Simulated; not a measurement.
# The substitutional impurity I_Cl in NaCl (Fm-3m) at charge −1

Wanted: the geometry of I_Cl at charge −1 in NaCl (Fm-3m), and the states that it brings. We take a cell of 54 host atoms with 1 Cl taken out and 1 I put in.

Main program and level: unnamed code; plane-wave PAW DFT, PBEsol; relaxation and single points of a defect supercell at fixed charge in a uniform background.

**1. Starting point**

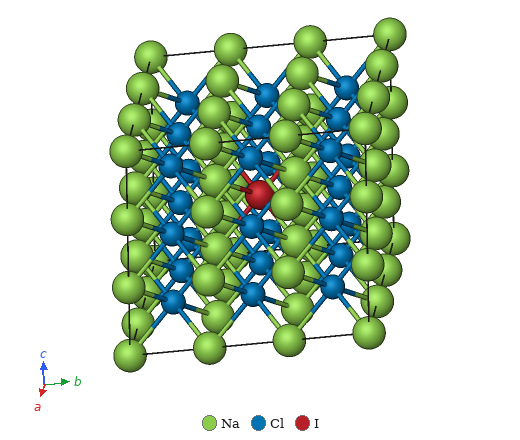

The cell as given, slightly off an axis (sodium green, chlorine blue, iodine red). Bonds to atoms that aren't drawn are left out. Some periodic images of atoms are drawn too.

The cell holds 54 atoms: 27 Na, 26 Cl and 1 I. Cell: a = 11.883 Å, b = 11.883 Å, c = 11.883 Å, α = 60.0°, β = 60.0°, γ = 60.0°. It derives from NaCl (space group Fm-3m). Nearest the centre at fractional (0.500, 0.500, 0.500): I28 at 0.00 Å, Na51 at 2.80 Å, Na47 at 2.80 Å, Na35 at 2.80 Å, Na45 at 2.80 Å, Na29 at 2.80 Å, Na33 at 2.80 Å, Cl10 at 3.96 Å. The cell carries charge −1.

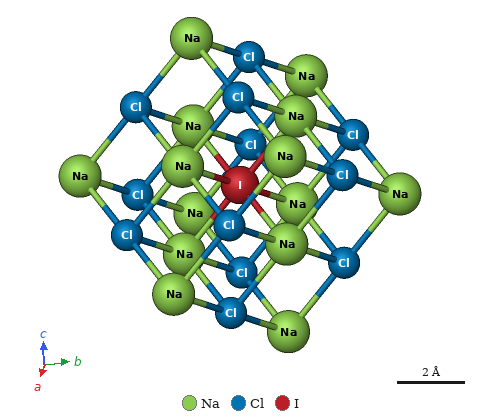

The atoms within 5 Å of the centre.

Coordinates:

```xyz
54
Lattice="0.0000 8.4029 8.4029 8.4029 0.0000 8.4029 8.4029 8.4029 0.0000" Properties=species:S:1:pos:R:3 pbc="T T T"
Na    0.0000    0.0000    0.0000
Cl    2.8010    2.8010    2.8010
Na    2.8010    2.8010    0.0000
Cl    5.6019    5.6019    2.8010
Na    5.6019    5.6019    0.0000
Cl    8.4029    8.4029    2.8010
Na    2.8010    0.0000    2.8010
Cl    5.6019    2.8010    5.6019
Na    5.6019    2.8010    2.8010
Cl    8.4029    5.6019    5.6019
Na    8.4029    5.6019    2.8010
Cl   11.2038    8.4029    5.6019
Na    5.6019    0.0000    5.6019
Cl    8.4029    2.8010    8.4029
Na    8.4029    2.8010    5.6019
Cl   11.2038    5.6019    8.4029
Na   11.2038    5.6019    5.6019
Cl   14.0048    8.4029    8.4029
Na    0.0000    2.8010    2.8010
Cl    2.8010    5.6019    5.6019
Na    2.8010    5.6019    2.8010
Cl    5.6019    8.4029    5.6019
Na    5.6019    8.4029    2.8010
Cl    8.4029   11.2038    5.6019
Na    2.8010    2.8010    5.6019
Cl    5.6019    5.6019    8.4029
Na    5.6019    5.6019    5.6019
I     8.4029    8.4029    8.4029
Na    8.4029    8.4029    5.6019
Cl   11.2038   11.2038    8.4029
Na    5.6019    2.8010    8.4029
Cl    8.4029    5.6019   11.2038
Na    8.4029    5.6019    8.4029
Cl   11.2038    8.4029   11.2038
Na   11.2038    8.4029    8.4029
Cl   14.0048   11.2038   11.2038
Na    0.0000    5.6019    5.6019
Cl    2.8010    8.4029    8.4029
Na    2.8010    8.4029    5.6019
Cl    5.6019   11.2038    8.4029
Na    5.6019   11.2038    5.6019
Cl    8.4029   14.0048    8.4029
Na    2.8010    5.6019    8.4029
Cl    5.6019    8.4029   11.2038
Na    5.6019    8.4029    8.4029
Cl    8.4029   11.2038   11.2038
Na    8.4029   11.2038    8.4029
Cl   11.2038   14.0048   11.2038
Na    5.6019    5.6019   11.2038
Cl    8.4029    8.4029   14.0048
Na    8.4029    8.4029   11.2038
Cl   11.2038   11.2038   14.0048
Na   11.2038   11.2038   11.2038
Cl   14.0048   14.0048   14.0048
```

Known beforehand: the electronic dielectric constant, 2.56, and the static one, 6.02, from a response run on this crystal (DFPT, PBEsol) at that run's own cell.

The cell's shortest repeat is 11.9 Å.

Spin is on, and the cell's moment is fixed at 1 μB.

**2. Geometry, PBEsol**

Random displacements of about 0.05 Å break the site symmetry at the start, so that the relaxation can reach a distorted minimum if there is one. Forces are taken at one point at (¼, ¼, ¼). The cell holds 1 electron more than the neutral one, with a uniform background that keeps it neutral on the whole. The electron count is odd, so at least one spin is unpaired; this run locks the moment at 1 μB.

File qm1_M1.relax/input.yaml:

```yaml
crystal:
  lattice:
    - [0.0, 2.80096063, 2.80096063]
    - [2.80096063, 0.0, 2.80096063]
    - [2.80096063, 2.80096063, 0.0]
  atoms:
    - { symbol: Na, position: [0.0, 0.0, 0.0] }
    - { symbol: Cl, position: [0.5, 0.5, 0.5] }
  supercell: [3, 3, 3]
  defects: [{ substitution: { at: 27, symbol: I } }]
total_charge: -1
basis:
  ecutwfc: 420
  xc_grid: 2
hamiltonian:
  xc: pbesol
  pseudopotentials: { kind: paw, paw: { folder: soft_1 }, xc_functional: pbe }
kpoints:
  mp_grid: { grid: [1, 1, 1], shift: [0.25, 0.25, 0.25] }
magnetization:
  spin_polarized: true
  initial_magnetization: 1
  spin_locking: { lock_magnetization: hard }
scf:
  occupations: { method: fixed }
  max_iter: 80
output:
  forces: true
  charged_corrections: { epsilon: 2.56, static_epsilon: 6.02 }
relax:
  f_tol: 0.02
  max_steps: 80
  random_displacement: { amplitude: 0.05, seed: 3086 }
checkpoint:
  write: "../qm1_M1.relax.run"
  compress: false
  write_wavefunctions: true
  write_every: 100000
```

Launch:

```console
$ dft run input.yaml --threads 4 --pin off --max-ram 7536MiB --backend cpu --events-out ev --progress --plain --runs-dir out
```

Numbers of over 12 decimals in the logs are rounded to 6 here.

The program printed:

```text
[... repeated set-up lines and file paths are left out, and long positions are rounded to six places ...]
Engine: dft, aarch64-unknown-linux-gnu
Pseudopotentials: kind: paw
Pseudopotential: Na, paw, valence charge 9, recommended cutoff 420 eV (normal), soft_1/Na.paw
Pseudopotential: Cl, paw, valence charge 7, recommended cutoff 420 eV (normal), soft_1/Cl.paw
Pseudopotential: I, paw, valence charge 17, recommended cutoff 420 eV (normal), soft_1/I.paw
Functional definition: PBEsol
  exchange = pbesol_x
  correlation = pbesol_c
Crystal: 54 atoms, lattice volume = 1186.628 Å³
Basis set: ecut = 420 eV, 23289 PW (Γ), exchange–correlation on 160×160×160 points (8 copies of the dense FFT grid, shifted against one another)
Bands: 276, of which v1, the nominal top of the filled ones, is band 222 counted from 1 (221 counted from 0)
Symmetry: 1 space group operations
k-points: 1
Non-local potential: Na, projectors of the file, l = 0: 3, l = 1: 2, l = 2: 1
Non-local potential: Cl, projectors of the file, l = 0: 2, l = 1: 2, l = 2: 1
Non-local potential: I, projectors of the file, l = 0: 2, l = 1: 2, l = 2: 2, l = 3: 1
PAW form: soft (Blöchl's): semilocal exchange-correlation on the pseudo side does not see the compensation charge
PAW frozen core: Na, regenerated for the run's functional, and the local potential with it (the file was generated under x = pbe(κ = 0.804, μ = 0.219515), c = pbe(β = 0.066725))
PAW frozen core: Cl, regenerated for the run's functional, and the local potential with it (the file was generated under x = pbe(κ = 0.804, μ = 0.219515), c = pbe(β = 0.066725))
PAW frozen core: I, regenerated for the run's functional, and the local potential with it (the file was generated under x = pbe(κ = 0.804, μ = 0.219515), c = pbe(β = 0.066725))
PAW one-centre angular grid: Na, 110 points (default); XC on 64 Gauss nodes
PAW one-centre angular grid: Cl, 110 points (default); XC on 64 Gauss nodes
PAW one-centre angular grid: I, 590 points (default); XC on 64 Gauss nodes
Initial density: superposition of atomic densities (chi_scale 0.1, normalization cell, long waves kept (reshape's long-wave potential 0.07 eV rms))
Starting moments: Σ|m| = 1 μB on 54 of 54 sites
Initial wavefunctions: pseudopotential atomic-orbital guess
Functional: x = pbesol(κ = 0.804, μ = 0.123457), c = pbesol(β = 0.046)
SCF iter   1: F=—  HF=-74975.173670 eV  |F-HF|=—  |Δ(HF+E_count)|=         —  Δρ=3.61e-2 (↑3.40e-2 ↓3.61e-2)  dr2=5.04e1  dr2_m=1.70e-2  M=1.000 μB ∫|m|=1.000 μB  β_m=0.30  ethr=3.10e-3  ⟨swp⟩=6.0  Hψ=1530  notcnv=0  defer=98
preconditioner: auto → Resta (q_TF=auto, 2.315 Å⁻¹)  ε∞=3.6  [insulator: Δε(μ)=1.291 eV  Ē_g=8.565 eV  n_scr=258 (ndim 8)  ℏωp=13.8 eV  f_vac=0.000  ε∞_Penn≈3.6]
spin=Collinear: Resta preconditioning applied to the charge; magnetization (m = ρ↑ − ρ↓) channel mixes plain (no charge-response kernel on spin).
SCF iter   2: F=—  HF=-74960.014976 eV  |F-HF|=—  |Δ(HF+E_count)|=    1.52e1  Δρ=2.13e-2 (↑1.98e-2 ↓2.13e-2)  dr2=2.01e1  dr2_m=8.82e-3  M=1.000 μB ∫|m|=1.002 μB  β_m=0.52  ethr=3.10e-3  ⟨swp⟩=2.0  Hψ=982  notcnv=0  defer=98
SCF iter   3: F=—  HF=-74950.858169 eV  |F-HF|=—  |Δ(HF+E_count)|=    9.16e0  Δρ=4.28e-3 (↑4.19e-3 ↓4.28e-3)  dr2=1.05e0  dr2_m=5.57e-4  M=1.000 μB ∫|m|=1.020 μB  β_m=0.76  ethr=3.10e-3  ⟨swp⟩=3.0  Hψ=915  notcnv=0  defer=102
SCF iter   4: F=—  HF=-74950.458934 eV  |F-HF|=—  |Δ(HF+E_count)|=   3.99e-1  Δρ=6.10e-4 (↑6.10e-4 ↓6.10e-4)  dr2=2.50e-2  dr2_m=1.18e-5  M=1.000 μB ∫|m|=1.034 μB  β_m=0.88  ethr=2.37e-4  ⟨swp⟩=4.5  Hψ=1056  notcnv=0  defer=102
SCF iter   5: F=—  HF=-74950.467245 eV  |F-HF|=—  |Δ(HF+E_count)|=   8.31e-3  Δρ=3.06e-4 (↑2.98e-4 ↓3.06e-4)  dr2=2.63e-3  dr2_m=7.61e-7  M=1.000 μB ∫|m|=1.035 μB  β_m=0.90  ethr=5.65e-6  ⟨swp⟩=3.0  Hψ=906  notcnv=0  defer=105
SCF iter   6: F=—  HF=-74950.469513 eV  |F-HF|=—  |Δ(HF+E_count)|=   2.27e-3  Δρ=6.67e-5 (↑6.67e-5 ↓6.57e-5)  dr2=2.60e-4  dr2_m=1.86e-8  M=1.000 μB ∫|m|=1.035 μB  β_m=0.91  ethr=5.94e-7  ⟨swp⟩=2.0  Hψ=950  notcnv=0  defer=105
SCF iter   7: F=—  HF=-74950.469710 eV  |F-HF|=—  |Δ(HF+E_count)|=   1.97e-4  Δρ=1.51e-5 (↑1.50e-5 ↓1.51e-5)  dr2=7.68e-6  dr2_m=2.33e-9  M=1.000 μB ∫|m|=1.035 μB  β_m=0.95  ethr=5.87e-8  ⟨swp⟩=2.0  Hψ=896  notcnv=0  defer=105
SCF iter   8: F=-74950.469725 eV  HF=-74950.469725 eV  |F-HF|=4.65e-8  |Δ(HF+E_count)|=   1.51e-5  Δρ=3.94e-6 (↑3.94e-6 ↓3.91e-6)  dr2=4.52e-7  dr2_m=5.18e-11  M=1.000 μB ∫|m|=1.035 μB  ethr=1.73e-9  ⟨swp⟩=3.5  Hψ=1443  notcnv=0
SCF 1 converged in 8 iterations: F = -74950.469725 eV  dr2 = 4.52e-7
  greatest PAW one-centre occupation: 0.999 electrons in one spin orbital (limit 2), on the Na atom at site 28 (counted from 0), in its partial waves of l = 0
relax step   1: F+E_penalty+E_count = -74950.46972501 eV  Δ(F+E_penalty+E_count) = +0.000e0 eV  max|allowed force component| = 1.018e0 eV/Å  Δτ_max = 0.0000 Å  (8 SCF iters, dr2 threshold 1.00e-5 eV, accepted)
[... the SCF cycles and remarks between the steps are left out from here to the last step ...]
relax step   2: F+E_penalty+E_count = -74950.92752768 eV  Δ(F+E_penalty+E_count) = -4.578e-1 eV  max|allowed force component| = 9.555e-2 eV/Å  Δτ_max = 0.1949 Å  (5 SCF iters, dr2 threshold 6.48e-5 eV, accepted)
relax step   3: F+E_penalty+E_count = -74950.96468534 eV  Δ(F+E_penalty+E_count) = -3.716e-2 eV  max|allowed force component| = 2.895e-2 eV/Å  Δτ_max = 0.0311 Å  (6 SCF iters, dr2 threshold 5.71e-7 eV, accepted)
SCF iter   1: F=—  HF=-74950.972855 eV  |F-HF|=—  |Δ(HF+E_count)|=         —  Δρ=5.89e-4 (↑5.30e-4 ↓5.89e-4)  dr2=9.51e-3  dr2_m=1.31e-5  M=1.000 μB ∫|m|=1.035 μB  β_m=0.30  ethr=1.97e-5  ⟨swp⟩=6.0  Hψ=1069  notcnv=0  defer=104
SCF iter   2: F=—  HF=-74950.970823 eV  |F-HF|=—  |Δ(HF+E_count)|=   2.03e-3  Δρ=4.31e-4 (↑3.90e-4 ↓4.31e-4)  dr2=5.29e-3  dr2_m=6.47e-6  M=1.000 μB ∫|m|=1.035 μB  β_m=0.65  ethr=2.15e-6  ⟨swp⟩=1.0  Hψ=592  notcnv=0  defer=104
SCF iter   3: F=—  HF=-74950.968373 eV  |F-HF|=—  |Δ(HF+E_count)|=   2.45e-3  Δρ=5.69e-5 (↑5.57e-5 ↓5.69e-5)  dr2=1.18e-4  dr2_m=2.19e-8  M=1.000 μB ∫|m|=1.035 μB  β_m=0.82  ethr=1.19e-6  ⟨swp⟩=2.5  Hψ=846  notcnv=0  defer=104
SCF iter   4: F=—  HF=-74950.968357 eV  |F-HF|=—  |Δ(HF+E_count)|=   1.59e-5  Δρ=1.06e-5 (↑1.02e-5 ↓1.06e-5)  dr2=7.03e-6  dr2_m=2.08e-9  M=1.000 μB ∫|m|=1.035 μB  β_m=0.84  ethr=2.66e-8  ⟨swp⟩=3.0  Hψ=999  notcnv=0  defer=103
SCF iter   5: F=—  HF=-74950.969223 eV  |F-HF|=—  |Δ(HF+E_count)|=   8.66e-4  Δρ=3.32e-6 (↑3.32e-6 ↓3.29e-6)  dr2=9.05e-7  dr2_m=6.66e-10  M=1.000 μB ∫|m|=1.035 μB  β_m=0.92  ethr=1.59e-9  ⟨swp⟩=2.5  Hψ=622  notcnv=0  defer=103
SCF iter   6: F=-74950.969223 eV  HF=-74950.969223 eV  |F-HF|=1.09e-8  |Δ(HF+E_count)|=   1.42e-7  Δρ=6.09e-7 (↑6.09e-7 ↓6.02e-7)  dr2=2.57e-8  dr2_m=2.05e-11  M=1.000 μB ∫|m|=1.035 μB  ethr=2.26e-11  ⟨swp⟩=3.0  Hψ=2329  notcnv=0
SCF 4 converged in 6 iterations: F = -74950.969223 eV  dr2 = 2.57e-8
relax step   4: F+E_penalty+E_count = -74950.96922313 eV  Δ(F+E_penalty+E_count) = -4.538e-3 eV  max|allowed force component| = 1.912e-3 eV/Å  Δτ_max = 0.0174 Å  (6 SCF iters, accepted)
NSCF: frozen V_eff on 1 k-points
the band table was solved once a step of the walk had ended and its energy, with any forces and stress, was formed, with the checks that follow a solve (2646 applications of the Hamiltonian). They found nothing against the state; [...]
SCF converged after 6 iterations
Stability checked in part: among states of this total moment the steps that led to this state did not find it unstable. No probe was made; neither looks for a lower state of another moment (fixed_total_moment; see scf.lower_state_search)
Magnetization: 1.0000 μB (222.0000 up, 221.0000 down)
Absolute magnetization: 1.0348 μB (∫|ρ↑−ρ↓|, with the PAW one-centre terms)
Spin contamination: 0.0003 ħ² per cell (⟨S²⟩ above its minimum at these occupations)
Per-site moments (μB) at R_I (Å): [(0.00665519, 1.133720), (0.0035757, 1.154438), (0.00769456, 1.145943), [... 51 left out ...]
Free energy (F): -74950.969223 eV
Harris-Foulkes:  -74950.969223 eV  (|F-HF|=1.09e-8)
Internal energy: -74950.969223 eV  (E = F + TS)
E sigma→0 (E₀):  -74950.969223 eV
Fermi energy:    6.550080 (↑ 6.550080, ↓ 1.923504) eV
--- Per-component energies (eV) ---
  E_band       = -6584.230168
  E_kinetic    = 7225.115364
  E_local      = -46936.518986  (includes V_loc(G=0)·N_el)
  E_nonlocal   = 8472.978408
  E_hartree    = 16072.632181
  E_xc         = -3885.549935
  E_vxc        = -4437.830752  (∫ρ·V_xc dr)
  E_paw        = -29044.433150  (= ΣΔE_a)
  E_vpaw       = -3053.241112  (= ΣTr[D̂ρ^β])
  E_aug_tail   = 0.000943  (compensation charges beyond the density's cutoff)
  E_ewald      = -26859.122154
  E_core_change = 3.928106  (= ΣΔE_core)
  E_smearing   = -0.000000  (= −TS)
  E_closure    = -0.000000  (closes the sum)
  E_deformation_potential = -10.413604  (in the stress; not in F)
  Σ components = -74950.969223   (vs F -74950.969223, Δ=0.00e0)
--- Forces (eV/Å), atoms counted from 1 ---
  atom   1  Na    -0.00044982     0.00032464     0.00008781
  atom   2  Cl    -0.00043907    -0.00000795    -0.00003264
  [... 9 atoms left out ...]
  atom  12  Cl     0.00046539    -0.00007884     0.00011535
  [... 15 atoms left out ...]
  atom  28  I     -0.00114224     0.00064934    -0.00047705
  atom  29  Na     0.00060271     0.00035615    -0.00032314
  atom  30  Cl     0.00004507    -0.00061196    -0.00023390
  [... 1 atom left out ...]
  atom  32  Cl    -0.00007565    -0.00010190     0.00023698
  atom  33  Na    -0.00098479     0.00052899     0.00003140
  [... 1 atom left out ...]
  atom  35  Na    -0.00032695     0.00052451    -0.00117540
  [... 9 atoms left out ...]
  atom  45  Na    -0.00023304    -0.00079547    -0.00051602
  [... 1 atom left out ...]
  atom  47  Na    -0.00018939    -0.00033813     0.00027402
  [... 3 atoms left out ...]
  atom  51  Na     0.00130216    -0.00191164    -0.00006127
  [... 3 atoms left out ...]
  max |Σ_I F_I| component: 9.06e-5 eV/Å
--- Charged-cell corrections in eV (Makov–Payne, q = -1.000 e, ε = 6.020) ---
  F (periodic)     = -74950.969223  (uncorrected; the corrections below are reported, never added to it)
  E_corr1          = +0.326282  (monopole, q²α_M/2εL)
  F Makov-Payne    = -74950.642941  (F + E_corr1; no measured alignment; for a localised charge, not one spread in a band: unchecked)
  no potential alignment in this run, which stands beside a crystal: run the host's input off dft write-host-input, and read the two finished runs by dft place-levels (neither reads a slab, a wire or a sheet, whose cell leaves a vacuum)
--- Band table (eV) ---
  k-point 0 ↑: bands = ["-47.2154", "-47.2153", "-47.2152", "-47.2150", [... 268 left out ...] "11.1092", "11.1094", "11.1569", "11.1570"]
  k-point 0 ↓: bands = ["-47.2127", "-47.2126", "-47.2124", "-47.2123", [... 268 left out ...] "11.1801", "11.1803", "11.2227", "11.2228"]
--- Relaxed structure (4 steps of the walk, 4 accepted, 0 SCFs on fresh bases) ---
  F+E_penalty+E_count = -74950.96922313 eV   max|allowed force component| = 1.912e-3 eV/Å
  atoms:
    - { symbol: Na, position: [-0.000392, 0.000430, -0.000876] }
    - { symbol: Cl, position: [0.166177, 0.166847, 0.165646] }
    [... 9 atoms left out ...]
    - { symbol: Cl, position: [0.164124, 0.500317, 0.834658] }
    [... 15 atoms left out ...]
    - { symbol: I, position: [0.499613, 0.500482, 0.499111] }
    - { symbol: Na, position: [0.322463, 0.323048, 0.676325] }
    - { symbol: Cl, position: [0.499658, 0.500360, 0.834683] }
    [... 1 atom left out ...]
    - { symbol: Cl, position: [0.499693, 0.835909, 0.163535] }
    - { symbol: Na, position: [0.322279, 0.677764, 0.321843] }
    [... 1 atom left out ...]
    - { symbol: Na, position: [0.322350, 0.677785, 0.676365] }
    [... 9 atoms left out ...]
    - { symbol: Na, position: [0.676957, 0.323114, 0.321866] }
    [... 1 atom left out ...]
    - { symbol: Na, position: [0.676927, 0.323065, 0.676437] }
    [... 3 atoms left out ...]
    - { symbol: Na, position: [0.677155, 0.677503, 0.321807] }
    [... 3 atoms left out ...]
```

It took 85 s on 4 threads of Arm Neoverse V2, shared host; peak memory 3.5 GiB.

Relaxation path:

| step | energy less that of the first step (eV) | largest force component (eV/Å) |
| --- | --- | --- |
| 1 | 0.0000 | 1.0183 |
| 2 | -0.4578 | 0.0955 |
| 3 | -0.4950 | 0.0290 |
| 4 | -0.4995 | 0.0019 |

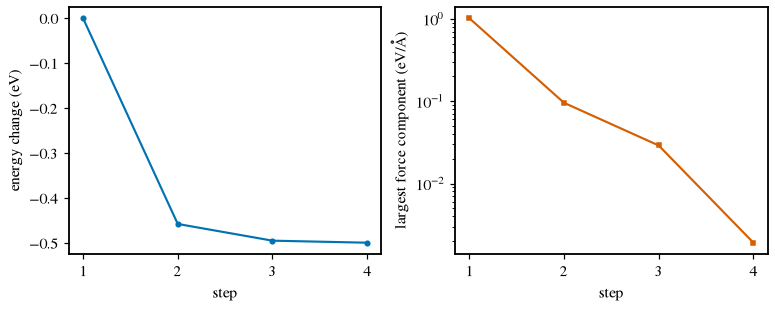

Energy and largest force along the relaxation.

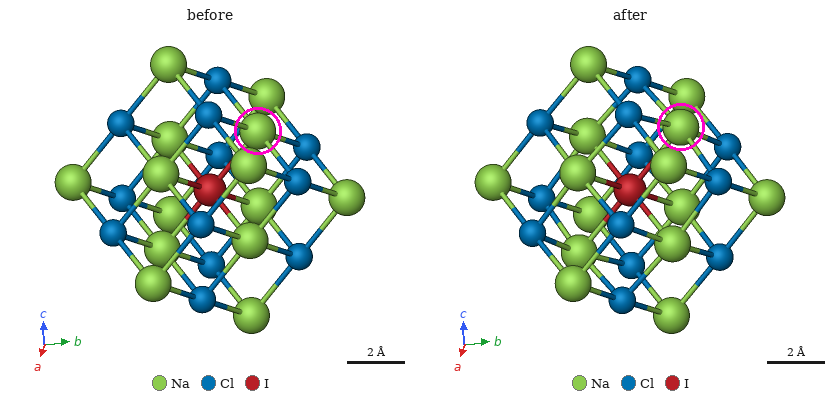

Before and after: the atoms that start within 5 Å of the centre. Na35, which moves most, is ringed if it is among them.

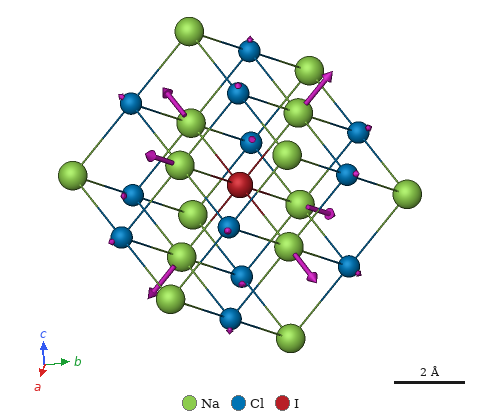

Displacements in the relaxation from the typed sites near the centre, exaggerated, the mean shift taken out; the longest in the cell stands for 0.18 Å.

The atoms that moved most (Å, from the sites as typed, ahead of the random displacement, the mean shift of all atoms taken out):

| atom | dx | dy | dz | length |
| --- | --- | --- | --- | --- |
| Na35 | 0.179 | -0.001 | 0.001 | 0.179 |
| Na33 | 0.001 | -0.179 | 0.000 | 0.179 |
| Na51 | -0.001 | 0.002 | 0.179 | 0.179 |
| Na47 | 0.000 | 0.179 | 0.000 | 0.179 |
| Na29 | -0.001 | 0.000 | -0.178 | 0.178 |
| Na45 | -0.178 | 0.000 | 0.000 | 0.178 |
| Cl18 | 0.053 | 0.000 | 0.000 | 0.053 |
| Cl14 | 0.000 | -0.053 | 0.000 | 0.053 |

The largest force component ends at 0.0019 eV/Å, within the tolerance of 0.02 eV/Å. The energy fell by 0.50 eV, counted from the randomly displaced start.

Neighbours of I28 at the end:

| atom | distance (Å) |
| --- | --- |
| Na35 | 2.979 |
| Na51 | 2.979 |
| Na29 | 2.980 |
| Na33 | 2.980 |
| Na45 | 2.980 |
| Na47 | 2.980 |
| Cl34 | 3.987 |
| Cl32 | 3.987 |
| Cl12 | 3.987 |
| Cl30 | 3.987 |
| Cl10 | 3.988 |
| Cl16 | 3.988 |
| Cl26 | 3.988 |
| Cl46 | 3.988 |
| Cl40 | 3.988 |
| Cl22 | 3.989 |

(Continued in part 2 of 2.)

[Logs are printed without paths, hosts, clocks, repeated set-up lines and the standing remarks that a program may print on its own settings, such as how far it seeks lower states.]

[Hosts, paths, dates, database ids (printed as entryN), source tags and the programs' standing remarks are cut or masked in the printed files.]

[A defect's name tells the site on which it was built; relaxed atoms can leave that site.]

[For some hosts the program warned that the k-mesh of the response run may be too coarse for force constants and the static dielectric constant; such warnings are not shown here.]
